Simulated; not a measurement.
# Ionisation energy and size from Hf to Au

Aim: how ionisation energy and size change along these elements, and how far this level of theory lands from NIST. Each species and its ion are run in their NIST ground configurations.

The numbers are computed with a radial shooting solver on a logarithmic mesh, Libxc functionals (Dirac Kohn-Sham, PBE, spin-unpolarised, spherical densities, point nucleus; open shells fill j = l - 1/2 first), except any that are marked as measured or tabulated.

## Step 1: The system

* species: Hf, Ta, W, Re, Os, Ir, Pt, Au
* runs: 16, each species and its next ion

## Step 2: Hf, [Xe] 4f14 5d2 6s2

Settings of this run:

```text
Z 72
configuration [Xe] 4f14 5d2 6s2
relativity Dirac
functional pbe,pbe
spin unpolarised
j_filling energy
nucleus point
c 137.035999084
```

## Step 3: Hf⁺, [Xe] 4f14 5d1 6s2

Input: that of step 2 with these lines changed.

```diff
@@ -1,3 +1,3 @@
 Z 72
-configuration [Xe] 4f14 5d2 6s2
+configuration [Xe] 4f14 5d1 6s2
 relativity Dirac
```

## Step 4: Ta, [Xe] 4f14 5d3 6s2

Settings of this run:

```text
Z 73
configuration [Xe] 4f14 5d3 6s2
relativity Dirac
functional pbe,pbe
spin unpolarised
j_filling energy
nucleus point
c 137.035999084
```

## Step 5: Ta⁺, [Xe] 4f14 5d3 6s1

Input: that of step 4 with these lines changed.

```diff
@@ -1,3 +1,3 @@
 Z 73
-configuration [Xe] 4f14 5d3 6s2
+configuration [Xe] 4f14 5d3 6s1
 relativity Dirac
```

## Step 6: W, [Xe] 4f14 5d4 6s2

Settings of this run:

```text
Z 74
configuration [Xe] 4f14 5d4 6s2
relativity Dirac
functional pbe,pbe
spin unpolarised
j_filling energy
nucleus point
c 137.035999084
```

## Step 7: W⁺, [Xe] 4f14 5d4 6s1

Input: that of step 6 with these lines changed.

```diff
@@ -1,3 +1,3 @@
 Z 74
-configuration [Xe] 4f14 5d4 6s2
+configuration [Xe] 4f14 5d4 6s1
 relativity Dirac
```

## Step 8: Re, [Xe] 4f14 5d5 6s2

Settings of this run:

```text
Z 75
configuration [Xe] 4f14 5d5 6s2
relativity Dirac
functional pbe,pbe
spin unpolarised
j_filling energy
nucleus point
c 137.035999084
```

## Step 9: Re⁺, [Xe] 4f14 5d5 6s1

Input: that of step 8 with these lines changed.

```diff
@@ -1,3 +1,3 @@
 Z 75
-configuration [Xe] 4f14 5d5 6s2
+configuration [Xe] 4f14 5d5 6s1
 relativity Dirac
```

## Step 10: Os, [Xe] 4f14 5d6 6s2

Settings of this run:

```text
Z 76
configuration [Xe] 4f14 5d6 6s2
relativity Dirac
functional pbe,pbe
spin unpolarised
j_filling energy
nucleus point
c 137.035999084
```

## Step 11: Os⁺, [Xe] 4f14 5d6 6s1

Input: that of step 10 with these lines changed.

```diff
@@ -1,3 +1,3 @@
 Z 76
-configuration [Xe] 4f14 5d6 6s2
+configuration [Xe] 4f14 5d6 6s1
 relativity Dirac
```

## Step 12: Ir, [Xe] 4f14 5d7 6s2

Settings of this run:

```text
Z 77
configuration [Xe] 4f14 5d7 6s2
relativity Dirac
functional pbe,pbe
spin unpolarised
j_filling energy
nucleus point
c 137.035999084
```

## Step 13: Ir⁺, [Xe] 4f14 5d7 6s1

Input: that of step 12 with these lines changed.

```diff
@@ -1,3 +1,3 @@
 Z 77
-configuration [Xe] 4f14 5d7 6s2
+configuration [Xe] 4f14 5d7 6s1
 relativity Dirac
```

## Step 14: Pt, [Xe] 4f14 5d9 6s1

Settings of this run:

```text
Z 78
configuration [Xe] 4f14 5d9 6s1
relativity Dirac
functional pbe,pbe
spin unpolarised
j_filling energy
nucleus point
c 137.035999084
```

## Step 15: Pt⁺, [Xe] 4f14 5d9

Input: that of step 14 with these lines changed.

```diff
@@ -1,3 +1,3 @@
 Z 78
-configuration [Xe] 4f14 5d9 6s1
+configuration [Xe] 4f14 5d9
 relativity Dirac
```

## Step 16: Au, [Xe] 4f14 5d10 6s1

Input: that of step 15 with these lines changed.

```diff
@@ -1,3 +1,3 @@
-Z 78
-configuration [Xe] 4f14 5d9
+Z 79
+configuration [Xe] 4f14 5d10 6s1
 relativity Dirac
```

## Step 17: Au⁺, [Xe] 4f14 5d10

Input: that of step 16 with these lines changed.

```diff
@@ -1,3 +1,3 @@
 Z 79
-configuration [Xe] 4f14 5d10 6s1
+configuration [Xe] 4f14 5d10
 relativity Dirac
```

**Question.** What will these runs give? Wanted: for each run, species; configuration; Δ-SCF; NIST; −ε(HOMO); its level; widest level; its <r>.

As calculated:

| species | configuration | Δ-SCF (eV) | NIST (eV) | −ε(HOMO) (eV) | its level | widest level | its <r> (bohr) |
| --- | --- | --- | --- | --- | --- | --- | --- |
| Hf | [Xe] 4f14 5d2 6s2 | 6.695 | 6.825 (exp.) | 2.819 | 5d3/2 | 6s1/2 | 3.47 |
| Ta | [Xe] 4f14 5d3 6s2 | 8.371 | 7.550 (exp.) | 3.738 | 5d3/2 | 6s1/2 | 3.32 |
| W | [Xe] 4f14 5d4 6s2 | 8.766 | 7.864 (exp.) | 4.646 | 5d3/2 | 6s1/2 | 3.20 |
| Re | [Xe] 4f14 5d5 6s2 | 9.160 | 7.834 (exp.) | 4.806 | 5d5/2 | 6s1/2 | 3.09 |
| Os | [Xe] 4f14 5d6 6s2 | 9.514 | 8.438 (exp.) | 5.672 | 5d5/2 | 6s1/2 | 2.99 |
| Ir | [Xe] 4f14 5d7 6s2 | 9.838 | 8.967 (exp.) | 6.295 | 6s1/2 | 6s1/2 | 2.91 |
| Pt | [Xe] 4f14 5d9 6s1 | 9.193 | 8.959 (exp.) | 5.601 | 5d5/2 | 6s1/2 | 2.94 |
| Au | [Xe] 4f14 5d10 6s1 | 9.427 | 9.226 (exp.) | 5.780 | 6s1/2 | 6s1/2 | 2.87 |

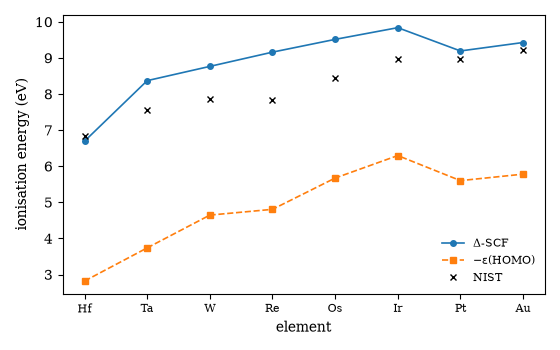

Computed and tabulated ionisation energies along the set.

In words: Reference values: NIST Atomic Spectra Database (exp. measured, semi-emp. semi-empirical, theory a theoretical value adopted there). By these runs, which need not match the measured order, Ir holds its electron most tightly (9.838 eV) and Hf least (6.695 eV); the widest outer orbital is the 6s1/2 of Hf. Against the measured or semi-empirical entries the Δ-SCF values err by +8.1 % on average (signed), at worst +16.9 % (Re). For Hf, Ta, W, Re, Os, Pt the highest level isn't the widest one, so −ε(HOMO) and <r> belong to different orbitals, and Δ-SCF follows the ion's typed configuration. Spin polarisation and multiplet splitting are left out, so open shells lie too high by an amount that depends on their filling.

**Sources of the measured values.**

From NIST Atomic Spectra Database: ionisation energy of Hf 6.82507 eV; ionisation energy of Ta 7.54957 eV; ionisation energy of W 7.86403 eV; ionisation energy of Re 7.83352 eV; ionisation energy of Os 8.43823 eV; ionisation energy of Ir 8.96702 eV; ionisation energy of Pt 8.95883 eV; ionisation energy of Au 9.22555 eV.

Run times: 16 timed runs behind this took 0.13 to 0.16 s of wall time each (median 0.14 s), on one thread (processor not recorded).
